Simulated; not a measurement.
# Charge state −2 of Zn_S in ZnS (F-43m)

Wanted: the geometry of Zn_S at charge −2 in ZnS (F-43m), and the states that it brings. We take a cell of 54 host atoms with 1 S taken out and 1 Zn put in.

Main program and level: unnamed code; plane-wave PAW DFT, r2SCAN and PBEsol; relaxation and single points of a defect supercell at fixed charge in a uniform background.

### 1. Set-up

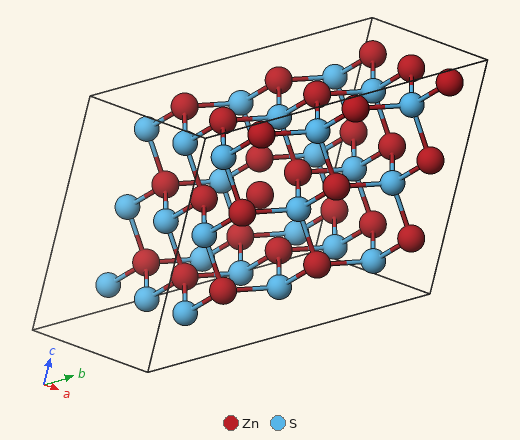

Start, viewed slightly off an axis; zinc red, sulfur blue.

The cell holds 54 atoms: 28 Zn and 26 S. Its edges and angles: a = 11.435 Å, b = 11.435 Å, c = 11.435 Å, α = 60.0°, β = 60.0°, γ = 60.0°. It derives from ZnS (space group F-43m). Nearest the centre at fractional (0.250, 0.583, 0.583): Zn10 at 0.00 Å, Zn35 at 2.33 Å, Zn17 at 2.33 Å, Zn29 at 2.33 Å, Zn33 at 2.33 Å, S16 at 3.81 Å, S12 at 3.81 Å, S52 at 3.81 Å. The cell carries charge −2.

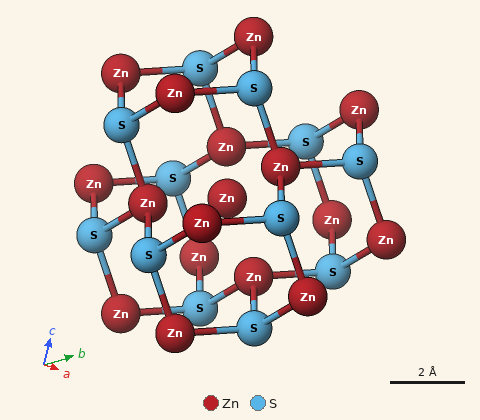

The atoms within 5 Å of the centre.

Screening for the image-charge correction: ε∞ = 6.09, ε0 = 9.21, computed on the host (DFPT, PBEsol, on the r2SCAN cell), and a cell off the functional's own equilibrium shifts the ionic part.

The cell's shortest repeat is 11.4 Å.

The run is spin-polarised, with the moment locked to 2 μB.

### 2. Relaxation, r2SCAN

Random displacements of about 0.05 Å break the site symmetry at the start, so that the relaxation can reach a distorted minimum if there is one. Forces are taken at one point at (¼, ¼, ¼). The cell holds 2 electrons more than the neutral one, with a uniform background that keeps it neutral on the whole. The moment is locked at 2 μB to get this spin state; other moments, where tried, are runs of their own.

qm2_M2.relax/input.yaml reads:

```yaml
crystal:
  lattice:
    - [0.0, 8.08548368, 8.08548368]
    - [8.08548368, 0.0, 8.08548368]
    - [8.08548368, 8.08548368, 0.0]
  atoms:
    - { symbol: Zn, position: [0.0, 0.0, 0.0] }
    - { symbol: S, position: [0.25, 0.25, 0.25] }
    - { symbol: Zn, position: [0.0, 0.0, 0.33333333] }
    - { symbol: S, position: [0.25, 0.25, 0.58333333] }
    - { symbol: Zn, position: [0.0, 0.0, 0.66666667] }
    - { symbol: S, position: [0.25, 0.25, 0.91666667] }
    - { symbol: Zn, position: [0.0, 0.33333333, 0.0] }
    - { symbol: S, position: [0.25, 0.58333333, 0.25] }
    - { symbol: Zn, position: [0.0, 0.33333333, 0.33333333] }
    - { symbol: Zn, position: [0.25, 0.58333333, 0.58333333] }
    - { symbol: Zn, position: [0.0, 0.33333333, 0.66666667] }
    - { symbol: S, position: [0.25, 0.58333333, 0.91666667] }
    - { symbol: Zn, position: [0.0, 0.66666667, 0.0] }
    - { symbol: S, position: [0.25, 0.91666667, 0.25] }
    - { symbol: Zn, position: [0.0, 0.66666667, 0.33333333] }
    - { symbol: S, position: [0.25, 0.91666667, 0.58333333] }
    - { symbol: Zn, position: [0.0, 0.66666667, 0.66666667] }
    - { symbol: S, position: [0.25, 0.91666667, 0.91666667] }
    - { symbol: Zn, position: [0.33333333, 0.0, 0.0] }
    - { symbol: S, position: [0.58333333, 0.25, 0.25] }
    - { symbol: Zn, position: [0.33333333, 0.0, 0.33333333] }
    - { symbol: S, position: [0.58333333, 0.25, 0.58333333] }
    - { symbol: Zn, position: [0.33333333, 0.0, 0.66666667] }
    - { symbol: S, position: [0.58333333, 0.25, 0.91666667] }
    - { symbol: Zn, position: [0.33333333, 0.33333333, 0.0] }
    - { symbol: S, position: [0.58333333, 0.58333333, 0.25] }
    - { symbol: Zn, position: [0.33333333, 0.33333333, 0.33333333] }
    - { symbol: S, position: [0.58333333, 0.58333333, 0.58333333] }
    - { symbol: Zn, position: [0.33333333, 0.33333333, 0.66666667] }
    - { symbol: S, position: [0.58333333, 0.58333333, 0.91666667] }
    - { symbol: Zn, position: [0.33333333, 0.66666667, 0.0] }
    - { symbol: S, position: [0.58333333, 0.91666667, 0.25] }
    - { symbol: Zn, position: [0.33333333, 0.66666667, 0.33333333] }
    - { symbol: S, position: [0.58333333, 0.91666667, 0.58333333] }
    - { symbol: Zn, position: [0.33333333, 0.66666667, 0.66666667] }
    - { symbol: S, position: [0.58333333, 0.91666667, 0.91666667] }
    - { symbol: Zn, position: [0.66666667, 0.0, 0.0] }
    - { symbol: S, position: [0.91666667, 0.25, 0.25] }
    - { symbol: Zn, position: [0.66666667, 0.0, 0.33333333] }
    - { symbol: S, position: [0.91666667, 0.25, 0.58333333] }
    - { symbol: Zn, position: [0.66666667, 0.0, 0.66666667] }
    - { symbol: S, position: [0.91666667, 0.25, 0.91666667] }
    - { symbol: Zn, position: [0.66666667, 0.33333333, 0.0] }
    - { symbol: S, position: [0.91666667, 0.58333333, 0.25] }
    - { symbol: Zn, position: [0.66666667, 0.33333333, 0.33333333] }
    - { symbol: S, position: [0.91666667, 0.58333333, 0.58333333] }
    - { symbol: Zn, position: [0.66666667, 0.33333333, 0.66666667] }
    - { symbol: S, position: [0.91666667, 0.58333333, 0.91666667] }
    - { symbol: Zn, position: [0.66666667, 0.66666667, 0.0] }
    - { symbol: S, position: [0.91666667, 0.91666667, 0.25] }
    - { symbol: Zn, position: [0.66666667, 0.66666667, 0.33333333] }
    - { symbol: S, position: [0.91666667, 0.91666667, 0.58333333] }
    - { symbol: Zn, position: [0.66666667, 0.66666667, 0.66666667] }
    - { symbol: S, position: [0.91666667, 0.91666667, 0.91666667] }
  host:
    repeats: [3, 3, 3]
    atoms:
      - { symbol: Zn, position: [0.0, 0.0, 0.0] }
      - { symbol: S, position: [0.75, 0.75, 0.75] }
total_charge: -2
basis:
  ecutwfc: 500
  xc_grid: 2
hamiltonian:
  xc: r2scan
  pseudopotentials: { kind: paw, paw: { folder: soft_1 } }
kpoints:
  mp_grid: { grid: [1, 1, 1], shift: [0.25, 0.25, 0.25] }
magnetization:
  spin_polarized: true
  initial_magnetization: 2
  spin_locking: { lock_magnetization: hard }
scf:
  occupations: { method: fixed }
  max_iter: 80
output:
  forces: true
  charged_corrections:
    epsilon: 6.09
    static_epsilon: 9.21
    defect_position: [0.25, 0.583333, 0.583333]
relax:
  f_tol: 0.02
  max_steps: 80
  random_displacement: { amplitude: 0.05, seed: 5138 }
checkpoint:
  write: "../qm2_M2.relax.run"
  compress: false
  write_wavefunctions: true
  write_every: 100000
```

On the command line:

```sh
$ dft run input.yaml --threads 4 --pin off --max-ram 15073MiB --backend cpu --events-out ev --progress --plain --runs-dir out
```

Numbers of over 12 decimals in the logs are rounded to 6 here.

The log of the run:

```text
[... repeated set-up lines and file paths are left out, and long positions are rounded to six places ...]
Warning: This run holds its total moment fixed (magnetization.spin_locking.lock_magnetization: hard) and mixes its density by anderson or broyden (scf.mixing.algorithm, typed or taken by auto). [...]
Engine: dft, aarch64-unknown-linux-gnu
Pseudopotentials: kind: paw
Pseudopotential: Zn, paw, valence charge 12, recommended cutoff 500 eV (meta_gga), soft_1/Zn.paw
Pseudopotential: S, paw, valence charge 6, recommended cutoff 500 eV (meta_gga), soft_1/S.paw
Functional definition: r2SCAN
  parameter k0 = 0.174
  parameter k1 = 0.065
  parameter a1 = 4.9479
  exchange = r2scan_x(k0 = k0, k1 = k1, a1 = a1)
  correlation = r2scan_c
Crystal: 54 atoms, lattice volume = 1057.178 Å³
Basis set: ecut = 500 eV, 26813 PW (Γ), exchange–correlation on 180×180×180 points (8 copies of the dense FFT grid, shifted against one another)
Bands: 302, of which v1, the nominal top of the filled ones, is band 247 counted from 1 (246 counted from 0)
Symmetry: 1 space group operations
k-points: 1
Non-local potential: Zn, projectors of the file, l = 0: 2, l = 1: 2, l = 2: 3, l = 3: 1
Non-local potential: S, projectors of the file, l = 0: 2, l = 1: 2, l = 2: 1
PAW form: soft (Blöchl's): semilocal exchange-correlation on the pseudo side does not see the compensation charge
PAW frozen core: Zn, regenerated for the run's functional (the file was generated under x = pbe(κ = 0.804, μ = 0.219515), c = pbe(β = 0.066725))
PAW frozen core: S, regenerated for the run's functional (the file was generated under x = pbe(κ = 0.804, μ = 0.219515), c = pbe(β = 0.066725))
PAW one-centre angular grid: Zn, 590 points (default); XC on 160 Gauss nodes
PAW one-centre angular grid: S, 302 points (default); XC on 160 Gauss nodes
Initial density: superposition of atomic densities (chi_scale 0.1, normalization cell, long waves kept (reshape's long-wave potential 0.31 eV rms))
Starting moments: Σ|m| = 2 μB on 54 of 54 sites
Initial wavefunctions: pseudopotential atomic-orbital guess
Functional: x = r2scan, c = r2scan; τ floored in thin density (d = 2e-4 eV/Å³)
SCF iter   1: F=—  HF=-116700.675661 eV  |F-HF|=—  |Δ(HF+E_count)|=         —  Δρ=2.03e-2 (↑1.96e-2 ↓2.03e-2)  dr2=2.51e1  dr2_τ=1.17e-1  dr2_m=1.58e-1  M=2.000 μB ∫|m|=2.082 μB  β_m=1.20  ethr=3.10e-3  ⟨swp⟩=5.0  Hψ=2226  notcnv=0  defer=94
preconditioner: auto → Resta (q_TF=auto, 2.403 Å⁻¹)  ε∞=5.8  [insulator: Δε(μ)=0.285 eV  Ē_g=11.573 eV  n_scr=258 (ndim 8)  ℏωp=25.4 eV  f_vac=0.000  ε∞_Penn≈5.8]
spin=Collinear: Resta preconditioning applied to the charge; magnetization (m = ρ↑ − ρ↓) channel mixes plain (no charge-response kernel on spin).
SCF iter   2: F=—  HF=-116699.618263 eV  |F-HF|=—  |Δ(HF+E_count)|=    1.06e0  Δρ=1.36e-2 (↑1.36e-2 ↓1.35e-2)  dr2=1.28e1  dr2_τ=1.08e-2  dr2_m=1.22e-2  M=2.000 μB ∫|m|=2.282 μB  β_m=1.20  ethr=3.10e-3  ⟨swp⟩=2.5  Hψ=896  notcnv=0  defer=105  κ⁻¹=1.0e0(r=1)
SCF iter   3: F=—  HF=-116698.135622 eV  |F-HF|=—  |Δ(HF+E_count)|=    1.48e0  Δρ=5.67e-3 (↑4.41e-3 ↓5.67e-3)  dr2=1.19e0  dr2_τ=3.07e-3  dr2_m=6.10e-2  M=2.000 μB ∫|m|=2.328 μB  β_m=1.20  ethr=2.59e-3  ⟨swp⟩=3.0  Hψ=725  notcnv=0  defer=105  κ⁻¹=4.4e-2(r=2)
SCF iter   4: F=—  HF=-116698.180484 eV  |F-HF|=—  |Δ(HF+E_count)|=   4.49e-2  Δρ=2.84e-3 (↑2.84e-3 ↓2.44e-3)  dr2=3.35e-1  dr2_τ=8.48e-4  dr2_m=4.35e-3  M=2.000 μB ∫|m|=2.312 μB  β_m=1.20  ethr=2.42e-4  ⟨swp⟩=3.0  Hψ=900  notcnv=0  defer=105  κ⁻¹=2.5e-2(r=3)
SCF iter   5: F=—  HF=-116698.195604 eV  |F-HF|=—  |Δ(HF+E_count)|=   1.51e-2  Δρ=1.73e-3 (↑1.73e-3 ↓1.70e-3)  dr2=1.57e-1  dr2_τ=3.38e-4  dr2_m=1.46e-4  M=2.000 μB ∫|m|=2.349 μB  β_m=1.20  ethr=6.78e-5  ⟨swp⟩=2.5  Hψ=695  notcnv=0  defer=106  κ⁻¹=3.7e-3(r=4)
SCF iter   6: F=—  HF=-116698.213713 eV  |F-HF|=—  |Δ(HF+E_count)|=   1.81e-2  Δρ=6.60e-4 (↑6.44e-4 ↓6.60e-4)  dr2=3.33e-2  dr2_τ=7.35e-5  dr2_m=1.17e-4  M=2.000 μB ∫|m|=2.478 μB  β_m=1.20  ethr=3.19e-5  ⟨swp⟩=3.0  Hψ=801  notcnv=0  defer=106  κ⁻¹=7.5e-4(r=5)
SCF iter   7: F=—  HF=-116698.213238 eV  |F-HF|=—  |Δ(HF+E_count)|=   4.76e-4  Δρ=3.96e-4 (↑3.83e-4 ↓3.96e-4)  dr2=1.01e-2  dr2_τ=2.37e-5  dr2_m=1.14e-4  M=2.000 μB ∫|m|=2.437 μB  β_m=1.20  ethr=6.74e-6  ⟨swp⟩=3.0  Hψ=793  notcnv=0  defer=106  κ⁻¹=2.5e-4(r=6)
SCF iter   8: F=—  HF=-116698.213937 eV  |F-HF|=—  |Δ(HF+E_count)|=   7.00e-4  Δρ=3.00e-4 (↑2.99e-4 ↓3.00e-4)  dr2=3.57e-3  dr2_τ=9.40e-6  dr2_m=2.92e-5  M=2.000 μB ∫|m|=2.398 μB  β_m=1.20  ethr=2.05e-6  ⟨swp⟩=2.0  Hψ=829  notcnv=0  defer=106  κ⁻¹=1.0e-4(r=7)
SCF iter   9: F=—  HF=-116698.215899 eV  |F-HF|=—  |Δ(HF+E_count)|=   1.96e-3  Δρ=1.65e-4 (↑1.26e-4 ↓1.65e-4)  dr2=1.61e-3  dr2_τ=2.07e-6  dr2_m=2.43e-5  M=2.000 μB ∫|m|=2.363 μB  β_m=1.20  ethr=7.23e-7  ⟨swp⟩=2.5  Hψ=965  notcnv=0  defer=106  κ⁻¹=2.1e-5(r=8)
SCF iter  10: F=—  HF=-116698.216038 eV  |F-HF|=—  |Δ(HF+E_count)|=   1.39e-4  Δρ=9.80e-5 (↑9.80e-5 ↓9.27e-5)  dr2=6.74e-4  dr2_τ=6.87e-7  dr2_m=2.38e-6  M=2.000 μB ∫|m|=2.375 μB  β_m=1.20  ethr=3.26e-7  ⟨swp⟩=2.0  Hψ=645  notcnv=0  defer=106  κ⁻¹=9.0e-6(r=8)
SCF iter  11: F=—  HF=-116698.216060 eV  |F-HF|=—  |Δ(HF+E_count)|=   2.22e-5  Δρ=3.92e-5 (↑3.92e-5 ↓3.47e-5)  dr2=5.30e-5  dr2_τ=1.45e-7  dr2_m=9.91e-7  M=2.000 μB ∫|m|=2.386 μB  β_m=1.20  ethr=1.36e-7  ⟨swp⟩=2.5  Hψ=705  notcnv=0  defer=106  κ⁻¹=1.4e-5(r=8)
SCF iter  12: F=—  HF=-116698.216060 eV  |F-HF|=—  |Δ(HF+E_count)|=   1.30e-7  Δρ=1.78e-5 (↑1.70e-5 ↓1.78e-5)  dr2=1.13e-5  dr2_τ=4.58e-8  dr2_m=1.26e-7  M=2.000 μB ∫|m|=2.386 μB  β_m=1.20  ethr=1.07e-8  ⟨swp⟩=2.0  Hψ=704  notcnv=0  defer=106  κ⁻¹=2.8e-5(r=8)
SCF iter  13: F=-116698.216064 eV  HF=-116698.216062 eV  |F-HF|=2.40e-6  |Δ(HF+E_count)|=   2.18e-6  Δρ=1.02e-5 (↑9.99e-6 ↓1.02e-5)  dr2=2.59e-6  dr2_τ=8.59e-9  dr2_m=3.92e-8  M=2.000 μB ∫|m|=2.385 μB  ethr=2.02e-9  ⟨swp⟩=4.5  Hψ=1818  notcnv=0
SCF 1 converged in 13 iterations: F = -116698.216064 eV  dr2 = 2.59e-6
  greatest PAW one-centre occupation: 0.984 electrons in one spin orbital (limit 2), on the Zn atom at site 20 (counted from 0), in its partial waves of l = 2
relax step   1: F+E_penalty+E_count = -116698.21606425 eV  Δ(F+E_penalty+E_count) = +0.000e0 eV  max|allowed force component| = 7.961e-1 eV/Å  Δτ_max = 0.0000 Å  (13 SCF iters, dr2 threshold 1.00e-5 eV, accepted)
[... the SCF cycles and remarks between the steps are left out from here to the last step ...]
relax step   2: F+E_penalty+E_count = -116698.76953012 eV  Δ(F+E_penalty+E_count) = -5.535e-1 eV  max|allowed force component| = 4.587e-1 eV/Å  Δτ_max = 0.0535 Å  (8 SCF iters, dr2 threshold 3.96e-5 eV, accepted)
[...]
SCF iter   5: F=—  HF=-116699.087091 eV  |F-HF|=—  |Δ(HF+E_count)|=   6.86e-4  Δρ=1.92e-5 (↑1.92e-5 ↓1.85e-5)  dr2=1.68e-5  dr2_τ=2.78e-8  dr2_m=1.47e-7  M=2.000 μB ∫|m|=2.183 μB  β_m=1.20  ethr=7.84e-9  ⟨swp⟩=2.0  Hψ=724  notcnv=0  defer=97  κ⁻¹=1.0e-3(r=4)
SCF iter   6: F=—  HF=-116699.087094 eV  |F-HF|=—  |Δ(HF+E_count)|=   3.41e-6  Δρ=8.33e-6 (↑8.33e-6 ↓7.98e-6)  dr2=3.24e-6  dr2_τ=9.09e-9  dr2_m=7.88e-8  M=2.000 μB ∫|m|=2.183 μB  β_m=1.20  ethr=3.40e-9  ⟨swp⟩=2.5  Hψ=903  notcnv=0  defer=97  κ⁻¹=2.8e-4(r=5)
SCF iter   7: F=—  HF=-116699.087095 eV  |F-HF|=—  |Δ(HF+E_count)|=   1.03e-6  Δρ=4.04e-6 (↑4.04e-6 ↓3.55e-6)  dr2=6.00e-7  dr2_τ=2.29e-9  dr2_m=1.52e-8  M=2.000 μB ∫|m|=2.183 μB  β_m=1.20  ethr=6.55e-10  ⟨swp⟩=2.5  Hψ=1207  notcnv=0  defer=97  κ⁻¹=4.2e-5(r=6)
SCF iter   8: F=—  HF=-116699.087095 eV  |F-HF|=—  |Δ(HF+E_count)|=   2.64e-7  Δρ=2.42e-6 (↑2.37e-6 ↓2.42e-6)  dr2=2.22e-7  dr2_τ=7.56e-10  dr2_m=9.03e-10  M=2.000 μB ∫|m|=2.183 μB  β_m=1.20  ethr=1.22e-10  ⟨swp⟩=3.0  Hψ=957  notcnv=0  defer=97  κ⁻¹=1.4e-5(r=7)
SCF iter   9: F=—  HF=-116699.087095 eV  |F-HF|=—  |Δ(HF+E_count)|=   1.20e-7  Δρ=1.30e-6 (↑1.24e-6 ↓1.30e-6)  dr2=4.92e-8  dr2_τ=2.02e-10  dr2_m=1.37e-9  M=2.000 μB ∫|m|=2.183 μB  β_m=1.20  ethr=2.02e-11  ⟨swp⟩=4.5  Hψ=1823  notcnv=0  κ⁻¹=2.2e-6(r=8)
SCF iter  10: F=-116699.087096 eV  HF=-116699.087096 eV  |F-HF|=3.49e-10  |Δ(HF+E_count)|=   4.11e-8  Δρ=7.10e-7 (↑6.37e-7 ↓7.10e-7)  dr2=1.64e-8  dr2_τ=4.44e-11  dr2_m=1.89e-10  M=2.000 μB ∫|m|=2.183 μB  ethr=9.96e-12  ⟨swp⟩=4.0  Hψ=1555  notcnv=0
SCF 24 converged in 10 iterations: F = -116699.087096 eV  dr2 = 1.64e-8
relax step  24: F+E_penalty+E_count = -116699.08709553 eV  Δ(F+E_penalty+E_count) = -5.362e-4 eV  max|allowed force component| = 6.362e-3 eV/Å  Δτ_max = 0.0061 Å  (10 SCF iters, accepted)
NSCF: frozen V_eff on 1 k-points
the band table was solved once a step of the walk had ended and its energy, with any forces and stress, was formed, with the checks that follow a solve (2565 applications of the Hamiltonian). They found nothing against the state; [...]
iter 1 solved again at ethr=3.34e-12 eV; its pass at ethr=3.10e-3 eV (dr2=1.65e-8 eV) is discarded
SCF iter   1: F=—  HF=-116699.087096 eV  |F-HF|=—  |Δ(HF+E_count)|=         —  Δρ=7.10e-7 (↑6.38e-7 ↓7.10e-7)  dr2=1.65e-8  dr2_τ=4.39e-11  dr2_m=1.89e-10  M=2.000 μB ∫|m|=2.183 μB  β_m=1.20  ethr=3.34e-12  ⟨swp⟩=2.0  Hψ=2174  notcnv=0
SCF iter   2: F=-116699.087096 eV  HF=-116699.087096 eV  |F-HF|=4.07e-10  |Δ(HF+E_count)|=   1.30e-9  Δρ=5.16e-7 (↑5.12e-7 ↓5.16e-7)  dr2=1.05e-8  dr2_τ=1.91e-11  dr2_m=1.21e-11  M=2.000 μB ∫|m|=2.183 μB  ethr=3.33e-12  ⟨swp⟩=3.0  Hψ=1110  notcnv=0
SCF 25 converged in 2 iterations: F = -116699.087096 eV  dr2 = 1.05e-8
NSCF: frozen V_eff on 1 k-points
the band table was solved once a step of the walk had ended and its energy, with any forces and stress, was formed, with the checks that follow a solve (1838 applications of the Hamiltonian). They found nothing against the state; [...]
SCF converged after 2 iterations
Stability not checked: this state was not tested for a lower state beside it, because the mixer in use, unlike msr1, does not test its closes by its own steps (another_mixer; see scf.mixing.algorithm and scf.lower_state_search)
Magnetization: 2.0000 μB (248.0000 up, 246.0000 down)
Absolute magnetization: 2.2261 μB (∫|ρ↑−ρ↓|, with the PAW one-centre terms)
Spin contamination: 0.0134 ħ² per cell (⟨S²⟩ above its minimum at these occupations)
Per-site moments (μB) at R_I (Å): [(0.000358564, 0.960589), (0.00132957, 0.964031), (-3.8524311539748954e-5, 0.957674), [... 51 left out ...]
Free energy (F): -116699.087096 eV
Harris-Foulkes:  -116699.087096 eV  (|F-HF|=4.07e-10)
Internal energy: -116699.087096 eV  (E = F + TS)
E sigma→0 (E₀):  -116699.087096 eV
Fermi energy:    8.201289 (↑ 8.201289, ↓ 7.695347) eV
--- Per-component energies (eV) ---
  E_band       = -3.681101
  E_kinetic    = 6883.440188
  E_local      = -63600.592032  (includes V_loc(G=0)·N_el)
  E_nonlocal   = 24031.869501
  E_hartree    = 24380.143198
  E_xc         = -4163.994291
  E_vxc        = -3787.015779  (∫ρ·V_xc dr)
  E_paw        = -69697.987373  (= ΣΔE_a)
  E_vpaw       = -12476.856931  (= ΣTr[D̂ρ^β])
  E_aug_tail   = 0.001992  (compensation charges beyond the density's cutoff)
  E_vtau       = 185.186888  (kinetic-family band-sum trace: ∫τ·v_τ [+ j·A + Jᵃ·Aᵃ] dr)
  E_ewald      = -34524.001073
  E_core_change = -7.967207  (= ΣΔE_core)
  E_smearing   = -0.000000  (= −TS)
  E_closure    = -0.000000  (closes the sum)
  E_deformation_potential = -23.837727  (in the stress; not in F)
  Σ components = -116699.087096   (vs F -116699.087096, Δ=0.00e0)
--- Forces (eV/Å), atoms counted from 1 ---
  atom   1  Zn     0.00057328    -0.00060164    -0.00066606
  atom   2  S      0.00186218     0.00158756    -0.00019363
  [... 7 atoms left out ...]
  atom  10  Zn     0.00147320    -0.00094338    -0.00075876
  [... 1 atom left out ...]
  atom  12  S     -0.00108179     0.00270441    -0.00210398
  [... 3 atoms left out ...]
  atom  16  S      0.00086409    -0.00369613     0.00311537
  atom  17  Zn    -0.00051505     0.00093186     0.00044691
  [... 10 atoms left out ...]
  atom  28  S     -0.00460896    -0.00059408    -0.00389466
  atom  29  Zn     0.00092921     0.00052098    -0.00141242
  [... 3 atoms left out ...]
  atom  33  Zn     0.00110022    -0.00126062     0.00031687
  [... 1 atom left out ...]
  atom  35  Zn     0.00176939     0.00005541    -0.00096800
  [... 12 atoms left out ...]
  atom  48  S      0.00003365     0.00009212     0.00053227
  [... 3 atoms left out ...]
  atom  52  S      0.00071059    -0.00130729     0.00011147
  [... 2 atoms left out ...]
  max |Σ_I F_I| component: 6.60e-4 eV/Å
--- Charged-cell corrections in eV (Makov–Payne, q = -2.000 e, ε = 9.210) ---
  F (periodic)     = -116699.087096  (uncorrected; the corrections below are reported, never added to it)
  E_corr1          = +0.886569  (monopole, q²α_M/2εL)
  F Makov-Payne    = -116698.200527  (F + E_corr1; no measured alignment; for a localised charge, not one spread in a band: unchecked)
  no potential alignment in this run, which stands beside a crystal: run the host's input off dft write-host-input, and read the two finished runs by dft place-levels (neither reads a slab, a wire or a sheet, whose cell leaves a vacuum)
--- Band table (eV) ---
  k-point 0 ↑: bands = ["-8.1198", "-7.7433", "-7.5601", "-7.5497", [... 294 left out ...] "12.8687", "12.8928", "12.9389", "12.9879"]
  k-point 0 ↓: bands = ["-8.1047", "-7.7280", "-7.5556", "-7.5326", [... 294 left out ...] "12.8915", "12.9251", "12.9748", "13.0209"]
--- Relaxed structure (24 steps of the walk, 22 accepted, 0 SCFs on fresh bases) ---
  F+E_penalty+E_count = -116699.08709553 eV   max|allowed force component| = 6.362e-3 eV/Å
  atoms:
    - { symbol: Zn, position: [0.000848, 0.000238, -0.000343] }
    - { symbol: S, position: [0.249833, 0.248754, 0.248133] }
    [... 7 atoms left out ...]
    - { symbol: Zn, position: [0.257839, 0.572004, 0.571441] }
    [... 1 atom left out ...]
    - { symbol: S, position: [0.242679, 0.582580, 0.926951] }
    [... 3 atoms left out ...]
    - { symbol: S, position: [0.242695, 0.927531, 0.581989] }
    - { symbol: Zn, position: [0.020576, 0.681572, 0.680997] }
    [... 10 atoms left out ...]
    - { symbol: S, position: [0.566244, 0.590455, 0.589802] }
    - { symbol: Zn, position: [0.342786, 0.328299, 0.650880] }
    [... 3 atoms left out ...]
    - { symbol: Zn, position: [0.342785, 0.651431, 0.327731] }
    [... 1 atom left out ...]
    - { symbol: Zn, position: [0.274869, 0.681349, 0.680739] }
    [... 12 atoms left out ...]
    - { symbol: S, position: [0.913084, 0.581875, 0.929012] }
    [... 3 atoms left out ...]
    - { symbol: S, position: [0.913100, 0.929577, 0.581304] }
    [... 2 atoms left out ...]
```

Wall time 23 min (4 threads of Arm Neoverse V2, shared host); peak memory 5 GiB.

[end of part 1 of 2]

[Logs are printed without paths, hosts, clocks, repeated set-up lines and the standing remarks that a program may print on its own settings, such as how far it seeks lower states.]

[Hosts, paths, dates, database ids (printed as entryN), source tags and the programs' standing remarks are cut or masked in the printed files.]

[A defect's name tells the site on which it was built; relaxed atoms can leave that site.]

[For some hosts the program warned that the k-mesh of the response run may be too coarse for force constants and the static dielectric constant; such warnings are not shown here.]
